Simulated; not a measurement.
Gd: single-point calculation (part 1 of 2)

The run: single-point calculation of Gd (Im-3m, 3 atoms in the cell). Method and program: DFT, PBE, PAW with the program's default frozen-core files, scalar-relativistic.

The structure derives from an entry of the Crystallography Open Database. It belongs to a series of runs on one base structure; here: moments turn by 120 degrees from cell to cell along q = [1, 1, 2]/3, PAW files. Figures and captions count atoms from 1; the log counts them from 0 in places.

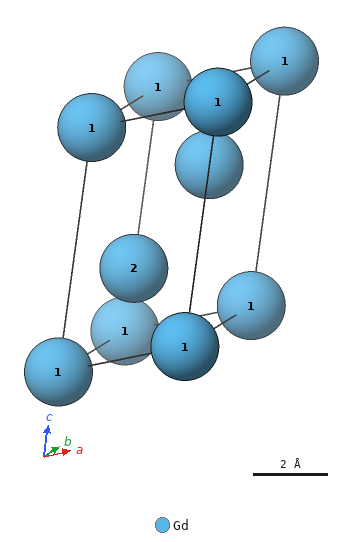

Fig. 1: The input geometry (spheres-only view of the cell of the calculation, seen slightly off an axis; atoms are numbered from 1 in the order of the input). An atom can appear more than once, as a periodic image.

Results in brief:

| quantity | value |
| --- | --- |
| outcome | converged |
| space group (tolerance 0.01 Å) | Im-3m (229) |
| electrons treated | 54 |
| free energy | −27996.4121 eV |
| Fermi energy | 12.276 eV |
| net moment of the cell | 0.00 μB |
| integrated absolute moment | 23.05 μB |
| hardware | 2 threads of Arm Neoverse V2, 24 GiB of memory available, shared host |
| wall time | 2.1 min (CPU time 4.2 min) |
| peak memory | 1.1 GiB |

Input:
```yaml
crystal:
  lattice:
    - [4.05, 0.0, 0.0]
    - [0.0, 4.05, 0.0]
    - [2.025, 2.025, 6.075]
  atoms:
    - { symbol: Gd, position: [0.0, 0.0, 0.0], spin: 7.4, spin_axis: [1.0, 0.0, 0.0] }
    - { symbol: Gd, position: [0.3333333333, 0.3333333333, 0.3333333333], spin: 7.4, spin_axis: [-0.5, 0.8660254, 0.0] }
    - { symbol: Gd, position: [0.6666666667, 0.6666666667, 0.6666666667], spin: 7.4, spin_axis: [-0.5, -0.8660254, 0.0] }
magnetization:
  noncollinear: true
kpoints:
  mp_grid: { grid: [8, 8, 8] }
scf:
  occupations: { method: fermi_dirac, width: 0.03 }
hamiltonian:
  xc: pbe
  pseudopotentials: { kind: paw }
output:
  eigenvalues: false
  write_density: true
  write_potential: true
  elf: true
  volumetric_format: npy
```

Launch command:
```bash
dft run input.yaml --threads 2 --pin off --max-ram 6144MiB --backend cpu --events-out ev --progress --plain --runs-dir out
```

Output:
```
settings of this run that can trade accuracy for cost: output.eigenvalues: false. Do not mix this run's numbers with those of runs without the same settings; the input reference describes each key
band count auto-derived: 88, from the close of a first SCF at 66 (N_el = 54.0; filled up to band 54; 66 by the electrons, moments and atoms)
Engine: dft, aarch64-unknown-linux-gnu
Pseudopotentials: kind: paw
Pseudopotential: Gd, paw, valence charge 18, recommended cutoff 420 eV (normal), Gd.paw
Functional definition: PBE
  parameter kappa = 0.804
  parameter beta = 0.06672455060314922
  exchange = pbe_x(kappa = kappa, mu = beta*pi^2/3)
  correlation = pbe_c(beta = beta)
Crystal: 3 atoms, lattice volume = 99.645 Å³
Basis set: ecut = 420 eV, 1937 PW (Γ)
Bands: 66, of which v1, the nominal top of the filled ones, is band 54 counted from 1 (53 counted from 0)
Symmetry: 48 space group operations + 48 with time reversal
Moments: of one size on atoms that these operations exchange, one fixing the others by the rotation that the starting moments gave each, and all in one plane where the starting moments lie in one or along one axis (crystal.symmetry.detect: false holds none)
k-points: 59 of 512
Non-local potential: Gd, projectors of the file, l = 0: 3, l = 1: 2, l = 2: 2, l = 3: 3
PAW form: soft (Blöchl's): semilocal exchange-correlation on the pseudo side does not see the compensation charge
PAW one-centre angular grid: Gd, 590 points (default); XC on 64 Gauss nodes
Initial density: superposition of atomic densities (chi_scale 0.1, normalization cell)
Starting moments: Σ|m| = 22.2 μB on 3 of 3 sites
Starting magnetic order: non-collinear, coplanar, bands' spin odd in k along the normal of the moments' plane (p-wave); no spin on the plane through Γ normal to [1 1 -2] of the run's lattice
Initial wavefunctions: pseudopotential atomic-orbital guess
Functional: x = pbe(κ = 0.804, μ = 0.2195149727645171), c = pbe(β = 0.06672455060314922)
SCF iter   1: F=—  HF=-27989.386821 eV  |F-HF|=—  |Δ(HF+E_count)|=         —  Δρ=3.53e-1  dr2=3.54e0  dr2_m=5.68e1  ethr=3.10e-3  |M|=1.78e-13 ∫|m|=2.35e1 μB  |m|>n=0.0e0 m-floor=0.0e0 τ_xc=1.6e-1 mc-row=0.0e0  β_m=1.00  ⟨swp⟩=10.1  Hψ=16723  notcnv=0
preconditioner: auto → Kerker (q_TF=auto, 2.463 Å⁻¹)  [metal: Δε(μ)=0.003 eV  Ē_g=9.708 eV  σ=0.030 eV  W_gap=0.02  n_scr=32 (ndim 8)  ℏωp=25.8 eV  f_vac=0.000  D(μ)=5.66/eV (n_scr^D=54)]
spin=Noncollinear: Kerker preconditioning applied to the charge; magnetization (m_x, m_y, m_z) channels mix plain (no charge-response kernel on spin).
SCF iter   2: F=—  HF=-27990.672527 eV  |F-HF|=—  |Δ(HF+E_count)|=    1.29e0  Δρ=2.40e-1  dr2=1.16e-1  dr2_m=1.32e1  ethr=3.10e-3  |M|=1.83e-13 ∫|m|=2.22e1 μB  |m|>n=2.5e-5 m-floor=2.5e-5 τ_xc=8.6e-1 mc-row=2.5e-5  β_m=0.30  ⟨swp⟩=12.6  Hψ=22213  notcnv=0  defer=54
SCF iter   3: F=—  HF=-27993.675658 eV  |F-HF|=—  |Δ(HF+E_count)|=    3.00e0  Δρ=1.90e-1  dr2=9.88e-1  dr2_m=8.34e0  ethr=2.15e-4  |M|=6.24e-14 ∫|m|=2.32e1 μB  |m|>n=0.0e0 m-floor=0.0e0 τ_xc=5.7e-1 mc-row=0.0e0  β_m=1.00  ⟨swp⟩=5.8  Hψ=12187  notcnv=1
SCF iter   4: F=—  HF=-27995.237295 eV  |F-HF|=—  |Δ(HF+E_count)|=    1.56e0  Δρ=1.13e-1  dr2=2.80e0  dr2_m=3.18e0  ethr=2.15e-4  |M|=9.23e-14 ∫|m|=2.16e1 μB  |m|>n=0.0e0 m-floor=0.0e0 τ_xc=4.0e-1 mc-row=0.0e0  β_m=0.30  ⟨swp⟩=12.9  Hψ=20491  notcnv=1  defer=170
SCF iter   5: F=—  HF=-27995.759968 eV  |F-HF|=—  |Δ(HF+E_count)|=   5.23e-1  Δρ=1.10e-1  dr2=8.64e-2  dr2_m=2.79e0  ethr=2.15e-4  |M|=6.89e-14 ∫|m|=2.30e1 μB  |m|>n=0.0e0 m-floor=0.0e0 τ_xc=6.8e-1 mc-row=0.0e0  β_m=1.00  ⟨swp⟩=5.3  Hψ=11171  notcnv=0
SCF iter   6: F=—  HF=-27996.051164 eV  |F-HF|=—  |Δ(HF+E_count)|=   2.91e-1  Δρ=7.79e-2  dr2=6.10e-2  dr2_m=1.39e0  ethr=1.60e-4  |M|=2.27e-14 ∫|m|=2.30e1 μB  |m|>n=0.0e0 m-floor=0.0e0 τ_xc=2.2e-1 mc-row=0.0e0  β_m=1.00  ⟨swp⟩=7.2  Hψ=9077  notcnv=0  defer=133
SCF iter   7: F=—  HF=-27995.782499 eV  |F-HF|=—  |Δ(HF+E_count)|=   2.69e-1  Δρ=3.23e-3  dr2=7.79e-3  dr2_m=7.12e-4  ethr=1.13e-4  |M|=3.84e-14 ∫|m|=2.29e1 μB  |m|>n=0.0e0 m-floor=0.0e0 τ_xc=1.6e-1 mc-row=0.0e0  β_m=0.30  ⟨swp⟩=7.4  Hψ=10559  notcnv=0  defer=109
SCF iter   8: F=—  HF=-27996.096134 eV  |F-HF|=—  |Δ(HF+E_count)|=   3.14e-1  Δρ=4.62e-3  dr2=1.84e-2  dr2_m=1.21e-3  ethr=1.44e-5  |M|=5.02e-14 ∫|m|=2.30e1 μB  |m|>n=0.0e0 m-floor=0.0e0 τ_xc=1.5e-1 mc-row=0.0e0  β_m=1.00  ⟨swp⟩=7.2  Hψ=11040  notcnv=0  defer=54
SCF iter   9: F=—  HF=-27996.245099 eV  |F-HF|=—  |Δ(HF+E_count)|=   1.49e-1  Δρ=3.39e-3  dr2=9.04e-3  dr2_m=7.51e-5  ethr=1.44e-5  |M|=5.44e-14 ∫|m|=2.30e1 μB  |m|>n=0.0e0 m-floor=0.0e0 τ_xc=1.5e-1 mc-row=0.0e0  β_m=1.00  ⟨swp⟩=5.8  Hψ=9737  notcnv=0  defer=50
SCF iter  10: F=—  HF=-27996.327437 eV  |F-HF|=—  |Δ(HF+E_count)|=   8.23e-2  Δρ=3.24e-3  dr2=9.01e-3  dr2_m=7.63e-5  ethr=1.44e-5  |M|=4.23e-14 ∫|m|=2.30e1 μB  |m|>n=0.0e0 m-floor=0.0e0 τ_xc=1.5e-1 mc-row=0.0e0  β_m=1.00  ⟨swp⟩=5.2  Hψ=8899  notcnv=0  defer=24
SCF iter  11: F=—  HF=-27996.367464 eV  |F-HF|=—  |Δ(HF+E_count)|=   4.00e-2  Δρ=1.86e-3  dr2=3.23e-3  dr2_m=4.98e-4  ethr=1.44e-5  |M|=2.94e-14 ∫|m|=2.30e1 μB  |m|>n=0.0e0 m-floor=0.0e0 τ_xc=1.5e-1 mc-row=0.0e0  β_m=0.30  ⟨swp⟩=6.9  Hψ=10926  notcnv=0  defer=46
SCF iter  12: F=—  HF=-27996.390159 eV  |F-HF|=—  |Δ(HF+E_count)|=   2.27e-2  Δρ=1.10e-3  dr2=1.06e-3  dr2_m=1.14e-4  ethr=5.99e-6  |M|=1.13e-14 ∫|m|=2.30e1 μB  |m|>n=0.0e0 m-floor=0.0e0 τ_xc=1.5e-1 mc-row=0.0e0  β_m=1.00  ⟨swp⟩=6.0  Hψ=10387  notcnv=0  defer=32
SCF iter  13: F=—  HF=-27996.400476 eV  |F-HF|=—  |Δ(HF+E_count)|=   1.03e-2  Δρ=2.18e-4  dr2=3.56e-5  dr2_m=2.11e-5  ethr=1.96e-6  |M|=7.58e-15 ∫|m|=2.30e1 μB  |m|>n=0.0e0 m-floor=0.0e0 τ_xc=1.5e-1 mc-row=0.0e0  β_m=0.30  ⟨swp⟩=4.3  Hψ=9169  notcnv=0  defer=6
SCF iter  14: F=—  HF=-27996.406330 eV  |F-HF|=—  |Δ(HF+E_count)|=   5.85e-3  Δρ=1.30e-4  dr2=5.40e-6  dr2_m=7.67e-6  ethr=6.59e-8  |M|=3.10e-15 ∫|m|=2.30e1 μB  |m|>n=0.0e0 m-floor=0.0e0 τ_xc=1.5e-1 mc-row=0.0e0  β_m=1.00  ⟨swp⟩=4.4  Hψ=9426  notcnv=0  defer=6
SCF iter  15: F=—  HF=-27996.409197 eV  |F-HF|=—  |Δ(HF+E_count)|=   2.87e-3  Δρ=5.01e-5  dr2=1.86e-6  dr2_m=8.96e-7  ethr=1.00e-8  |M|=2.34e-16 ∫|m|=2.30e1 μB  |m|>n=0.0e0 m-floor=0.0e0 τ_xc=1.5e-1 mc-row=0.0e0  β_m=0.30  ⟨swp⟩=3.7  Hψ=9367  notcnv=0  defer=3
Mixer restart at iter 15: flushing history
spin-set hold released at iteration 15 (settled: charge residual and site-moment steps within their bounds): the magnetisation degrees of freedom join the quasi-Newton model from the next iteration; the mixer history was flushed
SCF iter  16: F=—  HF=-27996.410616 eV  |F-HF|=—  |Δ(HF+E_count)|=   1.42e-3  Δρ=7.70e-5  dr2=3.33e-6  dr2_m=2.71e-6  ethr=3.44e-9  |M|=4.84e-15 ∫|m|=2.30e1 μB  |m|>n=0.0e0 m-floor=0.0e0 τ_xc=1.5e-1 mc-row=0.0e0  β_m=0.65  ⟨swp⟩=5.3  Hψ=9730  notcnv=0  defer=1
SCF iter  17: F=—  HF=-27996.412098 eV  |F-HF|=—  |Δ(HF+E_count)|=   1.48e-3  Δρ=1.93e-4  dr2=2.78e-5  dr2_m=2.31e-6  ethr=3.44e-9  |M|=4.76e-15 ∫|m|=2.30e1 μB  |m|>n=0.0e0 m-floor=0.0e0 τ_xc=1.5e-1 mc-row=0.0e0  β_m=0.56  ⟨swp⟩=4.9  Hψ=13082  notcnv=0  defer=1
SCF iter  18: F=—  HF=-27996.412081 eV  |F-HF|=—  |Δ(HF+E_count)|=   1.61e-5  Δρ=1.76e-4  dr2=2.67e-5  dr2_m=3.08e-6  ethr=3.44e-9  |M|=1.50e-15 ∫|m|=2.31e1 μB  |m|>n=0.0e0 m-floor=0.0e0 τ_xc=1.5e-1 mc-row=0.0e0  β_m=0.54  ⟨swp⟩=6.1  Hψ=12921  notcnv=0  defer=3
SCF iter  19: F=—  HF=-27996.412078 eV  |F-HF|=—  |Δ(HF+E_count)|=   3.43e-6  Δρ=8.79e-5  dr2=6.96e-6  dr2_m=6.28e-7  ethr=3.44e-9  |M|=2.79e-15 ∫|m|=2.31e1 μB  |m|>n=0.0e0 m-floor=0.0e0 τ_xc=1.5e-1 mc-row=0.0e0  β_m=0.72  ⟨swp⟩=3.8  Hψ=8966  notcnv=0  defer=2
SCF iter  20: F=—  HF=-27996.412077 eV  |F-HF|=—  |Δ(HF+E_count)|=   1.23e-6  Δρ=9.88e-6  dr2=1.25e-7  dr2_m=1.15e-8  ethr=3.44e-9  |M|=3.96e-15 ∫|m|=2.31e1 μB  |m|>n=0.0e0 m-floor=0.0e0 τ_xc=1.5e-1 mc-row=0.0e0  β_m=0.86  ⟨swp⟩=4.1  Hψ=7947  notcnv=0  defer=2
SCF iter  21: F=-27996.412077 eV  HF=-27996.412077 eV  |F-HF|=2.61e-9  |Δ(HF+E_count)|=   4.26e-8  Δρ=2.04e-6  dr2=2.95e-9  dr2_m=1.89e-9  ethr=1.85e-10  |M|=9.35e-16 ∫|m|=2.31e1 μB  |m|>n=0.0e0 m-floor=0.0e0 τ_xc=1.5e-1 mc-row=0.0e0  ⟨swp⟩=5.2  Hψ=11780  notcnv=0
SCF 1, on 66 bands, converged in 21 iterations: F = -27996.412077 eV; the run's SCF on all bands comes behind
  greatest PAW one-centre occupation: 0.989 electrons in one spin orbital (limit 2), on the Gd atom at site 2 (counted from 0), in its partial waves of l = 0
The result of the SCF on 66 bands, without forces or a stress, told ahead of the SCF on all bands, whose result is the run's:
SCF converged after 21 iterations
Magnetization: |M| = 0.0000 μB,  M = (-0.0000, +0.0000, +0.0000) μB
Absolute magnetization: 23.0532 μB (∫|m|, with the PAW one-centre terms)
  site 0: m = (+7.2944, +0.0000, -0.0000) μB, |m| = 7.2944 μB  (R = 1.45 Å)
  site 1: m = (-3.6472, +6.3172, -0.0000) μB, |m| = 7.2944 μB  (R = 1.45 Å)
  site 2: m = (-3.6472, -6.3172, -0.0000) μB, |m| = 7.2944 μB  (R = 1.45 Å)
Free energy (F): -27996.412077 eV
Harris-Foulkes:  -27996.412077 eV  (|F-HF|=2.61e-9)
Internal energy: -27996.394212 eV  (E = F + TS)
E sigma→0 (E₀):  -27996.403144 eV
Entropy (-TS):   -0.017865 eV (-5.955 meV/atom)
Fermi energy:    12.275515 eV
```
